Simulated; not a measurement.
# The vacancy V_O (site 2) in ThTi2O6 (C2/m) at charge −1, part 3 of 3

One charge state (−1) of a vacancy in ThTi2O6 (C2/m), run in a cell of 72 host atoms with 1 O taken out.

Plane-wave PAW DFT, PBEsol; relaxation and single points of a defect supercell at fixed charge in a uniform background.

So far: The structure; Relaxing the atoms, PBEsol; Geometry.

## (4) Single point on the relaxed structure

Level of this step: plane-wave PAW DFT, PBEsol; single point of a supercell at fixed charge in a uniform background; PAW set soft_1.

The energy is taken again at one point at (¼, ¼, ¼), on the same structure. This run also reports how far each state near the gap is spread, and the spin density at the nuclei.

The sampling is now one point at (¼, ¼, ¼).

File qm1_M1.semi/input.yaml:

```yaml
crystal:
  checkpoint: "../qm1_M1.relax_smeared.run"
  host: checkpoint
total_charge: -1
basis:
  ecutwfc: 420
  xc_grid: 2
hamiltonian:
  xc: pbesol
  pseudopotentials: { kind: paw, paw: { folder: soft_1 }, xc_functional: pbe }
kpoints:
  mp_grid: { grid: [1, 1, 1], shift: [0.25, 0.25, 0.25] }
magnetization:
  spin_polarized: true
  initial_magnetization: 1
  spin_locking: { lock_magnetization: hard }
scf:
  occupations: { method: fermi_dirac, width: 0.01 }
  max_iter: 60
output:
  forces: true
  charged_corrections:
    epsilon: [[5.55, 0.0, 0.29], [0.0, 5.68, 0.0], [0.29, 0.0, 5.39]]
    static_epsilon: [[24.55, 0.0, 6.17], [0.0, 40.35, 0.0], [6.17, 0.0, 27.77]]
    defect_position: [0.172551, 0.601852, 0.553047]
  eigenvalues: true
  eigenstates: { localisation: true }
  populations: true
  efg: {}
  write_density: true
  write_potential: true
  volumetric_format: npy
checkpoint:
  read: "../qm1_M1.relax_smeared.run"
  write: "../qm1_M1.semi.run"
  compress: false
  write_wavefunctions: false
  write_every: 100000
```

Launch:

```
dft run input.yaml --threads 4 --pin off --max-ram 17899MiB --backend cpu --events-out ev --progress --plain --runs-dir out
```

Numbers of over 12 decimals in the logs are rounded to 6 here.

Output:

```text
[...]
crystal.checkpoint: the structure is that of <dir>, a `relax` run, at its step 8: its result, under pbesol at a charge of -1 e; 71 atoms read, 0 with a starting moment; crystal.structure_sha256 for this input is
Th: projections on atomic orbitals take those of the free atom [Xe 4f14 5d10] 5f0 6s2 6p6 6d2 7s2, of charge +0.00 (hamiltonian.pseudopotentials.projection_atoms); [...]
Th: output.efg is read without spin–orbit coupling, which moves field gradients at and beside such atoms by some per cent and up to a factor of two; PAW files take it under magnetization.noncollinear and magnetization.spin_orbit
[...]
Crystal: 71 atoms, lattice volume = 914.134 Å³
Basis set: ecut = 420 eV, 17877 PW (Γ), exchange–correlation on 108×144×180 points (8 copies of the dense FFT grid, shifted against one another)
Bands: 357, of which v1, the nominal top of the filled ones, is band 286 counted from 1 (285 counted from 0)
Symmetry: 1 space group operations
[...]
k-points: 1
[...]
Stability of the state it starts from, as read at its close in the collinear treatment: not read negative (Ritz values of 1 − χ₀K, real part plus size of imaginary part, from 0.51 to 1.3, by its mixing steps under no symmetry); [...]
[...]
SCF iter  19: F=-170542.568322 eV  HF=-170542.568322 eV  |F-HF|=1.46e-9  |Δ(HF+E_count)|=   3.61e-9  Δρ=4.52e-7 (↑4.52e-7 ↓3.07e-7)  dr2=8.42e-9  dr2_m=2.15e-10  M=1.000 μB ∫|m|=2.852 μB  ethr=4.29e-12  ⟨swp⟩=8.0  Hψ=3302  notcnv=0
SCF 1 converged in 19 iterations: F = -170542.568322 eV  dr2 = 8.42e-9
[...]
SCF converged after 19 iterations
[...]
Magnetization: 1.0000 μB (286.0000 up, 285.0000 down)
Absolute magnetization: 2.8893 μB (∫|ρ↑−ρ↓|, with the PAW one-centre terms)
[...]
Per-site moments (μB) at R_I (Å): [(0.00207736, 0.955438), (0.080205, 0.771793), (0.114602, 0.762711), [... 68 left out ...]
Free energy (F): -170542.568322 eV
[...]
Internal energy: -170542.562712 eV  (E = F + TS)
E sigma→0 (E₀):  -170542.565517 eV
Entropy (-TS):   -0.005610 eV (-0.079 meV/atom)
Fermi energy:    11.641559 (↑ 11.641567, ↓ 11.459584) eV
[...]
--- Forces (eV/Å), atoms counted from 1 ---
  atom   1  Th    -0.01899142     0.00607078     0.00522125
  atom   2  Ti     0.12405633    -0.02496628    -0.04038494
  [... 6 atoms left out ...]
  atom   9  O     -0.02188746    -0.00565834    -0.10623873
  [... 4 atoms left out ...]
  atom  14  O      0.07284022    -0.00678201    -0.05203608
  [... 10 atoms left out ...]
  atom  25  O     -0.09746386     0.00916411     0.03088248
  [... 2 atoms left out ...]
  atom  28  Th    -0.04596110    -0.00944046    -0.02741182
  atom  29  Ti     0.07498659     0.01895757    -0.06614033
  [... 1 atom left out ...]
  atom  31  O      0.06301824     0.04055292    -0.03649831
  [... 2 atoms left out ...]
  atom  34  O     -0.01137973    -0.00164545    -0.03175157
  [... 25 atoms left out ...]
  atom  60  O     -0.09247423    -0.00461990     0.02851955
  [... 2 atoms left out ...]
  atom  63  Th    -0.04903974     0.01789378    -0.02412096
  [... 2 atoms left out ...]
  atom  66  O      0.05832051    -0.06344574    -0.04521542
  [... 5 atoms left out ...]
  max |Σ_I F_I| component: 1.47e-5 eV/Å
--- PAW observables at the nuclei: V_zz in 10²¹ V/m², potentials from the cell's mean, atoms counted from 1 ---
  [... 16 lines on atoms farther from the defect left out ...]
  atom   9  O  V_zz =    -2.066677   η = 0.2087   by run symmetry: allowed
            electrostatic potential = -625.974619 V   contact ρ = 2148.057849 e/Å³   contact ρ_s (e/Å³): all electrons -0.004154, valence +0.001887
  [... 8 lines on atoms farther from the defect left out ...]
  atom  14  O  V_zz =    +2.045726   η = 0.4551   by run symmetry: allowed
[...]
atom  25  O  V_zz =    +0.856010   η = 0.9794   by run symmetry: allowed
[...]
atom  28  Th V_zz =   +56.640079   η = 0.3837   by run symmetry: allowed
[...]
atom  29  Ti V_zz =    +4.952469   η = 0.1234   by run symmetry: allowed
[...]
atom  31  O  V_zz =    +1.977399   η = 0.6542   by run symmetry: allowed
[...]
atom  34  O  V_zz =    +1.934834   η = 0.6052   by run symmetry: allowed
[...]
atom  60  O  V_zz =    +0.848625   η = 0.9817   by run symmetry: allowed
[...]
atom  63  Th V_zz =   +56.753871   η = 0.3839   by run symmetry: allowed
[...]
atom  66  O  V_zz =    +1.989544   η = 0.6600   by run symmetry: allowed
[...]
F Makov-Payne    = n/a  (the rows are of the electrons' constant alone; dft place-levels tells what screens the charge)
[...]
--- Band table (eV) ---
[...]
--- Löwdin populations: 71 sites ---
  site symbol       q [e]    m [muB]
     0     Th     10.9508     0.0045
     1     Ti     10.6720     0.1222
  [... 6 atoms left out ...]
     8      O      6.5157     0.0046
  [... 4 atoms left out ...]
    13      O      6.6930     0.0015
  [... 10 atoms left out ...]
    24      O      6.5988    -0.0030
  [... 2 atoms left out ...]
    27     Th     11.0501    -0.2071
    28     Ti     10.7868    -0.1620
  [... 1 atom left out ...]
    30      O      6.6871    -0.0031
  [... 2 atoms left out ...]
    33      O      6.6039    -0.0040
  [... 25 atoms left out ...]
    59      O      6.5987    -0.0031
  [... 2 atoms left out ...]
    62     Th     11.0475    -0.2045
  [... 2 atoms left out ...]
    65      O      6.6870    -0.0028
  [... 5 atoms left out ...]
  spilling = 0.003270 (of n_electrons = 571.000000)
```

Run time: 2.1 min. Hardware: 4 threads of Arm Neoverse V2, shared host; peak memory 3.4 GiB; 8.1 min of CPU time.

In the SCF lines HF is the Harris–Foulkes energy and dr2 the Hartree energy of the density residual, in eV; the loop may stop once dr2 is under the threshold and the program's other checks hold. Hψ counts applications of the Hamiltonian.

Under PBEsol at one point at (¼, ¼, ¼) the largest force component on this structure is 0.22 eV/Å, so it isn't at rest in these settings.

From eigenstates.tsv, first k-point; energies on the run's zero. The participation number counts the atoms that a state is spread over, of 71; bands count from 0.

```csv
spin,band,energy (eV),occupation,participation,largest share on,share
down,279,8.182,1.00,31.9,O18,0.09
down,280,8.245,1.00,34.5,O35,0.07
down,281,8.265,1.00,36.8,O53,0.07
down,282,8.290,1.00,33.2,O18,0.06
down,283,8.315,1.00,31.4,O33,0.07
down,284,11.187,1.00,7.2,Ti29,0.30
down,285,11.732,0.00,18.7,Ti21,0.09
down,286,11.820,0.00,16.9,Ti56,0.10
down,287,11.881,0.00,16.4,Ti29,0.18
down,288,11.905,0.00,20.2,Ti29,0.13
down,289,11.918,0.00,21.1,Ti65,0.10
up,280,8.240,1.00,34.3,O35,0.07
up,281,8.266,1.00,37.1,O53,0.07
up,282,8.291,1.00,34.5,O25,0.06
up,283,8.317,1.00,30.8,O33,0.07
up,284,11.534,1.00,23.6,Ti64,0.08
up,285,11.616,0.93,18.4,Ti38,0.11
up,286,11.672,0.04,14.6,Ti56,0.11
up,287,11.677,0.03,22.0,Ti3,0.08
up,288,11.796,0.00,15.0,Ti65,0.16
up,289,11.867,0.00,19.3,Ti21,0.09
up,290,11.915,0.00,23.1,Ti11,0.10
```

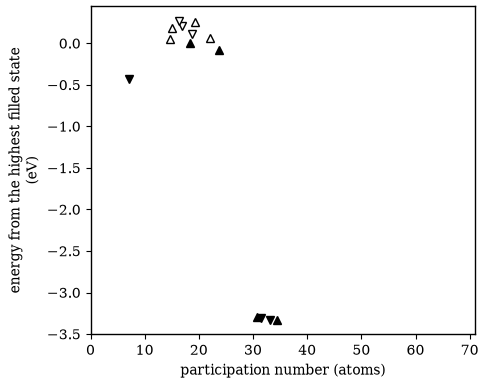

States next to the filling edge at the first k-point: energy against spread. Filled marks are occupied, open marks empty; triangles up and down are the spins.

Under PBEsol at one point at (¼, ¼, ¼), the highest filled state is spin up, spread over 18 of 71 atoms, and the lowest empty one, 0.06 eV above it, is spin up, spread over 15 of 71 atoms.

Löwdin populations of the atoms near the centre, and their excess over far atoms of the same element, which can also hold differences between inequivalent host sites (the log counts sites from 0):

```csv
atom,distance from the centre (Å),electrons,excess
Ti29,2.00,10.787,0.112
Th28,2.37,11.050,0.095
Th63,2.38,11.047,0.092
O66,2.46,6.687,0.092
O31,2.47,6.687,0.092
O9,2.48,6.516,-0.079
O34,2.68,6.604,0.009
O60,3.12,6.599,0.004
```

The largest moments in the atoms' spheres: Ti64 0.12, Ti3 0.12, Ti38 0.11, Ti30 0.10, Ti65 0.09, Ti37 0.08 μB.

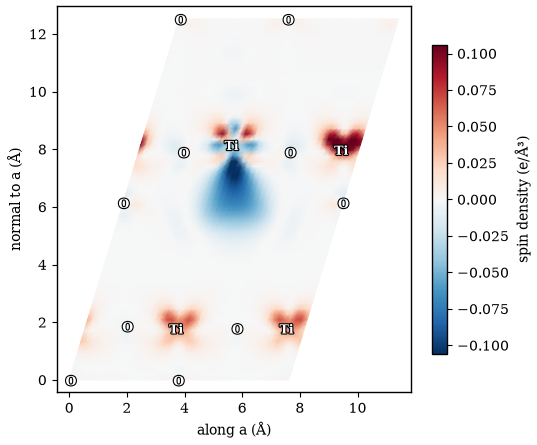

Spin density in the ac plane at fractional y = 0.602, through the centre, with atoms of Ti and O within 0.45 Å of it.

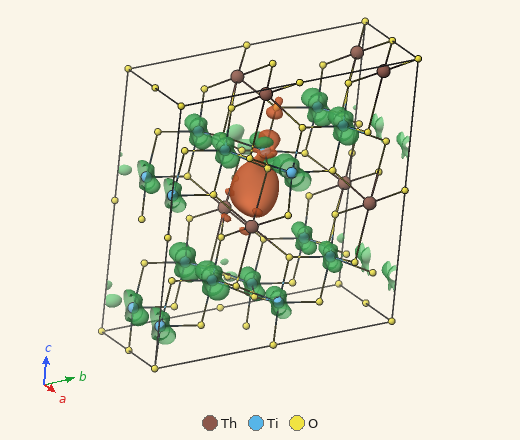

Surfaces of spin density = ±0.03 e/Å³, which hold about 50 % of the integral of its size. The two colours are the two signs. Bonds to atoms that aren't drawn are left out.

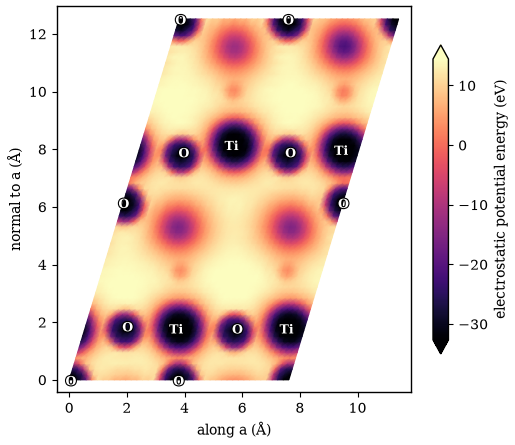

Electrostatic potential energy in the ac plane at fractional y = 0.602, through the centre, with atoms of Ti and O within 0.45 Å of it. With pseudopotentials it is smooth inside the atoms' cores, unlike the true potential.

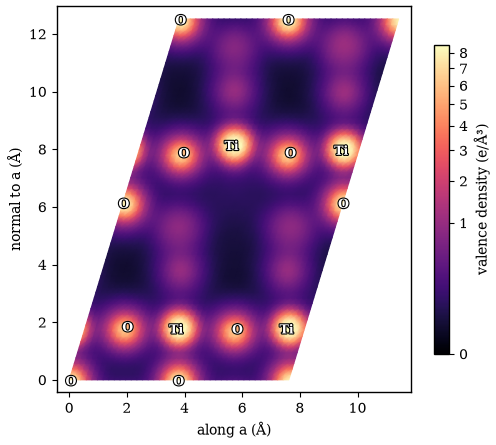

Valence density in the ac plane at fractional y = 0.602, through the centre, with atoms of Ti and O within 0.45 Å of it. It is the smooth field of the valence electrons, not physical close to the nuclei. The colour scale is stretched toward low values.

From the caveats of place-levels on the PBEsol run of this state at one point at (¼, ¼, ¼), each cut to its opening words:

- charge −1 (1 μB): how wide its charge is, is not read beside other atoms or cores, and a band state would take no correction
- charge −1 (1 μB): a band-filling correction moves a carrier to the host's band edge, which changes its energy by -0.165 eV
- charge −1 (1 μB): its alignment with the host at atomic sites is doubtful: the mean over the far sites moves by -0.0508 eV from their farther parts to their nearer, more than [...]
- charge −1 (1 μB): the host's ions (past the first shell or, of a walk that freed a part, those that it held) aren't shown at rest: they stand up to 0.189 Å off their sites, 1.61 [...]
- charge −1 (1 μB): its sublattices stand up to 0.0224 Å off the host's, which by the two runs' forces adds about -0.01 eV to its energy against the host's, and moves the band [...]
- charge −1 (1 μB): its displacements don't fall off away from the defect: farther atoms stand 0.023 Å off the host's places

## (5) What came out

```yaml
charge: −1
total_moment: 1.00 μB, locked in the input
energy_gained_in_the_first_finished_relaxation_of_this_state_as_set_up: 1.73 eV, from the randomly displaced start
largest_displacement_from_the_ideal_sites: 0.19 Å
atoms_nearest_to_the_centre: Ti 2.00, Th 2.37, Th 2.38, O 2.46, O 2.47, O 2.48 Å
highest_filled_state_at_the_first_k_point: spin up, spread over 18 of 71 atoms
lowest_empty_state_at_the_first_k_point: 0.06 eV above it, spin up, spread over 15 of 71 atoms
largest_moment_in_an_atom_s_sphere: 0.12 μB on Ti64, 4.2 Å from the centre; 2 others come within a tenth of that
```

**Reading.** At charge −1 the cell relaxes by 1.73 eV from its start (a figure that depends in part on that start) in its first finished relaxation; after the last one (PBEsol) atoms stand up to 0.19 Å from the ideal sites; at the first k-point the highest filled state is spread over 18 of 71 atoms and the lowest empty one lies 0.06 eV above it. place-levels (PBEsol) holds charge −1 at 1 μB, and puts (0/−1) at 3.06 eV (with band filling) above the valence top, with a gap of 2.98 eV. The energy fell by 1.734 eV from the randomly displaced start; against the sites as typed, O66 ends farthest off, by 0.19 Å, once the mean shift is taken out. Under PBEsol at one point at (¼, ¼, ¼), the place-levels run that reads this state adds a band-filling term of -0.16 eV, which it does where it finds carriers beyond a band edge of the host. Fixed occupations did not converge here, and a width of 0.01 eV did. What this leaves open: one k-point off the zone centre stands for the whole zone; the images are only 7.6 Å apart; PBEsol makes the gap too small and tends to spread out bound carriers; spin–orbit coupling, which can matter with heavy atoms, is left out; force components of up to 0.22 eV/Å remain in a run at the final settings.

[Logs are printed without paths, hosts, clocks, repeated set-up lines and the standing remarks that a program may print on its own settings, such as how far it seeks lower states.]

[Hosts, paths, dates, database ids (printed as entryN), source tags and the programs' standing remarks are cut or masked in the printed files.]

[A defect's name tells the site on which it was built; relaxed atoms can leave that site.]

[For some hosts the program warned that the k-mesh of the response run may be too coarse for force constants and the static dielectric constant; such warnings are not shown here.]
